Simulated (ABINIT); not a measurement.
Phonon calculation, with input and output: FeO (part 1 of 3)

- system: FeO (Fm-3m, 2 atoms in the cell)
- method: Kohn-Sham DFT of a periodic cell, LDA-Teter, DFT+U, JTH PAW LDA v2.0, spin-polarised (ABINIT 10.8.3)

The structure derives from an entry of the Crystallography Open Database.

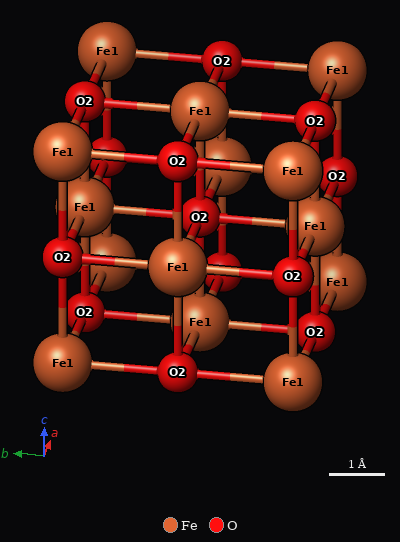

Figure 1. The structure (ball-and-stick view of the cell 4 times as large as that of the calculation, set on its symmetry axes, seen at an oblique angle; atoms are numbered from 1 in the order of the input). An atom can appear more than once, as a periodic image. Near neighbours in the periodic cell (some may lie outside the picture): Fe has 6 O at 2.16 Å; O has 6 Fe at 2.16 Å.

The input
```
ndtset 2

pp_dirpath "./"
pseudos "Fe.LDA_PW-JTH.xml, O.LDA_PW-JTH.xml"

acell 3*1.0
rprim
     0.0000000000     4.0731156890     4.0731156890
     4.0731156890     0.0000000000     4.0731156890
     4.0731156890     4.0731156890     0.0000000000
ntypat 2
znucl 26 8
natom 2
typat 1 2
xred
            0.0            0.0            0.0
            1/2            1/2            1/2

ecut 598.650497 eV
pawecutdg 44.0

ngkpt 6 6 6
nshiftk 4
shiftk
     0.5000000000     0.5000000000     0.5000000000
     0.5000000000     0.0000000000     0.0000000000
     0.0000000000     0.5000000000     0.0000000000
     0.0000000000     0.0000000000     0.5000000000

ixc 1

nband 20
occopt 3
tsmear 0.05 eV

nsppol 2
spinat
     0.0000000000     0.0000000000     3.0000000000
     0.0000000000     0.0000000000     0.0000000000

usepawu 1
lpawu 2 -1
upawu 1.0 0.0 eV
jpawu 0.9 0.0 eV
dmatpuopt 1

nstep 80

prteig 0
prtebands 0
prtwf 0
prtden 0
prtpot 0

kptopt1 1
tolvrs1 1.0e-11
prtwf1 1
tolwfr1 1.0e-14
nbdbuf1 4
nline1 6

rfphon2 1
rfatpol2 1 2
rfdir2 1 1 1
getwfk2 1
kptopt2 2
nqpt2 1
qpt2 0.0 0.0 0.0
tolvrs2 1.0e-8
```

File mrgddb.in
```
merged_DDB
FeO
2
runo_DS1_DDB
runo_DS2_DDB
```

File anaddb.abi
```
ddb_filepath "merged_DDB"
output_file "anaddb.abo"
outdata_prefix "ana"
asr 2
chneut 0
dipdip 0
dieflag 0
enunit 0
eivec 1
nph1l 1
qph1l 0.0 0.0 0.0 1.0
```

Hardware: 1 thread of Intel Xeon (Sapphire Rapids), 64 GiB of memory available, shared host.

Launched with:
```bash
abinit run.abi > log 2>&1
mrgddb < mrgddb.in > mrgddb.log 2>&1
anaddb anaddb.abi > anaddb.log 2>&1
```

Log
```
.Version 10.8.3 of ABINIT
 DATASET    1 : space group Fm -3 m (#225); Bravais cF (face-center cubic)
================================================================================
 Values of the parameters that define the memory need for DATASET  1.
     intxc =       0    ionmov =       0      iscf =      17    lmnmax =      18
     lnmax =       6     mgfft =      27  mpssoang =       3    mqgrid =    3001
     natom =       2  nloc_mem =       2    nspden =       2   nspinor =       1
    nsppol =       2      nsym =      48    n1xccc =       1    ntypat =       2
    occopt =       3   xclevel =       1
       mpw =         674          nfft =       19683          nkpt =          28
 PAW method is used; the additional fine FFT grid is defined by:
   mgfftf=        36    nfftf =     46656
================================================================================
================================================================================

 DATASET    2 : space group Fm -3 m (#225); Bravais cF (face-center cubic)
================================================================================
 Values of the parameters that define the memory need for DATASET  2 (RF).
     intxc =       0      iscf =       7    lmnmax =      18     lnmax =       6
     mgfft =      27  mpssoang =       3    mqgrid =    3001     natom =       2
  nloc_mem =       2    nspden =       2   nspinor =       1    nsppol =       2
      nsym =      48    n1xccc =       1    ntypat =       2    occopt =       3
   xclevel =       1
      nfft =       19683          nkpt =         432
================================================================================
================================================================================

--------------------------------------------------------------------------------
------------- Echo of variables that govern the present computation ------------
--------------------------------------------------------------------------------
 -outvars: echo values of preprocessed input variables --------
            acell      1.0000000000E+00  1.0000000000E+00  1.0000000000E+00 Bohr
              amu      5.58470000E+01  1.59994000E+01
        dmatpuopt           1
             ecut      2.20000000E+01 Hartree
           getwfk1          0
           getwfk2          1
             iscf1         17
             iscf2          7
           jdtset        1    2
            jpawu      3.30743900E-02  0.00000000E+00 Hartree
                       outvar_i_n : Printing only first  50 k-points.
           kptopt1          1
           kptopt2          2
         kptrlatt        6   -6    6     -6    6    6     -6   -6    6
          kptrlen      4.88773883E+01
            lpawu           2      -1
            natom           2
            nband1         20
            nband2         20
           nbdbuf1          4
           nbdbuf2          2
           ndtset           2
            ngfft          27      27      27
          ngfftdg          36      36      36
             nkpt1         28
             nkpt2        432
            nline1          6
            nline2          4
             nqpt1          0
             nqpt2          1
           nspden           2
           nsppol           2
            nstep          80
             nsym          48
           ntypat           2
                       prtocc : prtvol=0, do not print more k-points.
                       1.000000  1.000000  1.000000  1.000000  1.000000  1.000000
                       1.000000  1.000000  1.000000  1.000000  1.000000  0.000000
                       0.000000  0.000000  0.000000  0.000000  0.000000  0.000000
                       0.000000  0.000000
                       1.000000  1.000000  1.000000  1.000000  1.000000  1.000000
                       1.000000  1.000000  1.000000  1.000000  1.000000  0.000000
                       0.000000  0.000000  0.000000  0.000000  0.000000  0.000000
                       0.000000  0.000000
                       1.000000  1.000000  1.000000  1.000000  1.000000  1.000000
                       1.000000  1.000000  1.000000  1.000000  1.000000  0.000000
                       0.000000  0.000000  0.000000  0.000000  0.000000  0.000000
                       0.000000  0.000000
                       1.000000  1.000000  1.000000  1.000000  1.000000  1.000000
                       1.000000  1.000000  1.000000  1.000000  1.000000  0.000000
                       0.000000  0.000000  0.000000  0.000000  0.000000  0.000000
                       0.000000  0.000000
                       1.000000  1.000000  1.000000  1.000000  1.000000  1.000000
                       1.000000  1.000000  1.000000  1.000000  1.000000  0.000000
                       0.000000  0.000000  0.000000  0.000000  0.000000  0.000000
                       0.000000  0.000000
                       1.000000  1.000000  1.000000  1.000000  1.000000  1.000000
                       1.000000  1.000000  1.000000  1.000000  1.000000  0.000000
                       0.000000  0.000000  0.000000  0.000000  0.000000  0.000000
                       0.000000  0.000000
                       1.000000  1.000000  1.000000  1.000000  1.000000  1.000000
                       1.000000  1.000000  1.000000  1.000000  1.000000  0.000000
                       0.000000  0.000000  0.000000  0.000000  0.000000  0.000000
                       0.000000  0.000000
                       1.000000  1.000000  1.000000  1.000000  1.000000  1.000000
                       1.000000  1.000000  1.000000  1.000000  1.000000  0.000000
                       0.000000  0.000000  0.000000  0.000000  0.000000  0.000000
                       0.000000  0.000000
                       1.000000  1.000000  1.000000  1.000000  1.000000  1.000000
                       1.000000  1.000000  1.000000  1.000000  1.000000  0.000000
                       0.000000  0.000000  0.000000  0.000000  0.000000  0.000000
                       0.000000  0.000000
                       1.000000  1.000000  1.000000  1.000000  1.000000  1.000000
                       1.000000  1.000000  1.000000  1.000000  1.000000  0.000000
                       0.000000  0.000000  0.000000  0.000000  0.000000  0.000000
                       0.000000  0.000000
                       1.000000  1.000000  1.000000  1.000000  1.000000  1.000000
                       1.000000  1.000000  1.000000  1.000000  1.000000  0.000000
                       0.000000  0.000000  0.000000  0.000000  0.000000  0.000000
                       0.000000  0.000000
                       1.000000  1.000000  1.000000  1.000000  1.000000  1.000000
                       1.000000  1.000000  1.000000  1.000000  1.000000  0.000000
                       0.000000  0.000000  0.000000  0.000000  0.000000  0.000000
                       0.000000  0.000000
                       1.000000  1.000000  1.000000  1.000000  1.000000  1.000000
                       1.000000  1.000000  1.000000  1.000000  1.000000  0.000000
                       0.000000  0.000000  0.000000  0.000000  0.000000  0.000000
                       0.000000  0.000000
                       1.000000  1.000000  1.000000  1.000000  1.000000  1.000000
                       1.000000  1.000000  1.000000  1.000000  1.000000  0.000000
                       0.000000  0.000000  0.000000  0.000000  0.000000  0.000000
                       0.000000  0.000000
                       1.000000  1.000000  1.000000  1.000000  1.000000  1.000000
                       1.000000  1.000000  1.000000  1.000000  1.000000  0.000000
                       0.000000  0.000000  0.000000  0.000000  0.000000  0.000000
                       0.000000  0.000000
                       1.000000  1.000000  1.000000  1.000000  1.000000  1.000000
                       1.000000  1.000000  1.000000  1.000000  1.000000  0.000000
                       0.000000  0.000000  0.000000  0.000000  0.000000  0.000000
                       0.000000  0.000000
                       1.000000  1.000000  1.000000  1.000000  1.000000  1.000000
                       1.000000  1.000000  1.000000  1.000000  1.000000  0.000000
                       0.000000  0.000000  0.000000  0.000000  0.000000  0.000000
                       0.000000  0.000000
                       1.000000  1.000000  1.000000  1.000000  1.000000  1.000000
                       1.000000  1.000000  1.000000  1.000000  1.000000  0.000000
                       0.000000  0.000000  0.000000  0.000000  0.000000  0.000000
                       0.000000  0.000000
                       1.000000  1.000000  1.000000  1.000000  1.000000  1.000000
                       1.000000  1.000000  1.000000  1.000000  1.000000  0.000000
                       0.000000  0.000000  0.000000  0.000000  0.000000  0.000000
                       0.000000  0.000000
                       1.000000  1.000000  1.000000  1.000000  1.000000  1.000000
                       1.000000  1.000000  1.000000  1.000000  1.000000  0.000000
                       0.000000  0.000000  0.000000  0.000000  0.000000  0.000000
                       0.000000  0.000000
                       1.000000  1.000000  1.000000  1.000000  1.000000  1.000000
                       1.000000  1.000000  1.000000  1.000000  1.000000  0.000000
                       0.000000  0.000000  0.000000  0.000000  0.000000  0.000000
                       0.000000  0.000000
                       1.000000  1.000000  1.000000  1.000000  1.000000  1.000000
                       1.000000  1.000000  1.000000  1.000000  1.000000  0.000000
                       0.000000  0.000000  0.000000  0.000000  0.000000  0.000000
                       0.000000  0.000000
                       1.000000  1.000000  1.000000  1.000000  1.000000  1.000000
                       1.000000  1.000000  1.000000  1.000000  1.000000  0.000000
                       0.000000  0.000000  0.000000  0.000000  0.000000  0.000000
                       0.000000  0.000000
                       1.000000  1.000000  1.000000  1.000000  1.000000  1.000000
                       1.000000  1.000000  1.000000  1.000000  1.000000  0.000000
                       0.000000  0.000000  0.000000  0.000000  0.000000  0.000000
                       0.000000  0.000000
                       1.000000  1.000000  1.000000  1.000000  1.000000  1.000000
                       1.000000  1.000000  1.000000  1.000000  1.000000  0.000000
                       0.000000  0.000000  0.000000  0.000000  0.000000  0.000000
                       0.000000  0.000000
                       1.000000  1.000000  1.000000  1.000000  1.000000  1.000000
                       1.000000  1.000000  1.000000  1.000000  1.000000  0.000000
                       0.000000  0.000000  0.000000  0.000000  0.000000  0.000000
                       0.000000  0.000000
                       1.000000  1.000000  1.000000  1.000000  1.000000  1.000000
                       1.000000  1.000000  1.000000  1.000000  1.000000  0.000000
                       0.000000  0.000000  0.000000  0.000000  0.000000  0.000000
                       0.000000  0.000000
                       1.000000  1.000000  1.000000  1.000000  1.000000  1.000000
                       1.000000  1.000000  1.000000  1.000000  1.000000  0.000000
                       0.000000  0.000000  0.000000  0.000000  0.000000  0.000000
                       0.000000  0.000000
                       1.000000  1.000000  1.000000  1.000000  1.000000  1.000000
                       1.000000  1.000000  1.000000  1.000000  1.000000  0.000000
                       0.000000  0.000000  0.000000  0.000000  0.000000  0.000000
                       0.000000  0.000000
                       1.000000  1.000000  1.000000  1.000000  1.000000  1.000000
                       1.000000  1.000000  1.000000  1.000000  1.000000  0.000000
                       0.000000  0.000000  0.000000  0.000000  0.000000  0.000000
                       0.000000  0.000000
                       1.000000  1.000000  1.000000  1.000000  1.000000  1.000000
                       1.000000  1.000000  1.000000  1.000000  1.000000  0.000000
                       0.000000  0.000000  0.000000  0.000000  0.000000  0.000000
                       0.000000  0.000000
                       1.000000  1.000000  1.000000  1.000000  1.000000  1.000000
                       1.000000  1.000000  1.000000  1.000000  1.000000  0.000000
                       0.000000  0.000000  0.000000  0.000000  0.000000  0.000000
                       0.000000  0.000000
                       1.000000  1.000000  1.000000  1.000000  1.000000  1.000000
                       1.000000  1.000000  1.000000  1.000000  1.000000  0.000000
                       0.000000  0.000000  0.000000  0.000000  0.000000  0.000000
                       0.000000  0.000000
                       1.000000  1.000000  1.000000  1.000000  1.000000  1.000000
                       1.000000  1.000000  1.000000  1.000000  1.000000  0.000000
                       0.000000  0.000000  0.000000  0.000000  0.000000  0.000000
                       0.000000  0.000000
                       1.000000  1.000000  1.000000  1.000000  1.000000  1.000000
                       1.000000  1.000000  1.000000  1.000000  1.000000  0.000000
                       0.000000  0.000000  0.000000  0.000000  0.000000  0.000000
                       0.000000  0.000000
                       1.000000  1.000000  1.000000  1.000000  1.000000  1.000000
                       1.000000  1.000000  1.000000  1.000000  1.000000  0.000000
                       0.000000  0.000000  0.000000  0.000000  0.000000  0.000000
                       0.000000  0.000000
                       1.000000  1.000000  1.000000  1.000000  1.000000  1.000000
                       1.000000  1.000000  1.000000  1.000000  1.000000  0.000000
                       0.000000  0.000000  0.000000  0.000000  0.000000  0.000000
                       0.000000  0.000000
                       1.000000  1.000000  1.000000  1.000000  1.000000  1.000000
                       1.000000  1.000000  1.000000  1.000000  1.000000  0.000000
                       0.000000  0.000000  0.000000  0.000000  0.000000  0.000000
                       0.000000  0.000000
                       1.000000  1.000000  1.000000  1.000000  1.000000  1.000000
                       1.000000  1.000000  1.000000  1.000000  1.000000  0.000000
                       0.000000  0.000000  0.000000  0.000000  0.000000  0.000000
                       0.000000  0.000000
                       1.000000  1.000000  1.000000  1.000000  1.000000  1.000000
                       1.000000  1.000000  1.000000  1.000000  1.000000  0.000000
                       0.000000  0.000000  0.000000  0.000000  0.000000  0.000000
                       0.000000  0.000000
                       1.000000  1.000000  1.000000  1.000000  1.000000  1.000000
                       1.000000  1.000000  1.000000  1.000000  1.000000  0.000000
                       0.000000  0.000000  0.000000  0.000000  0.000000  0.000000
                       0.000000  0.000000
                       1.000000  1.000000  1.000000  1.000000  1.000000  1.000000
                       1.000000  1.000000  1.000000  1.000000  1.000000  0.000000
                       0.000000  0.000000  0.000000  0.000000  0.000000  0.000000
                       0.000000  0.000000
                       1.000000  1.000000  1.000000  1.000000  1.000000  1.000000
```
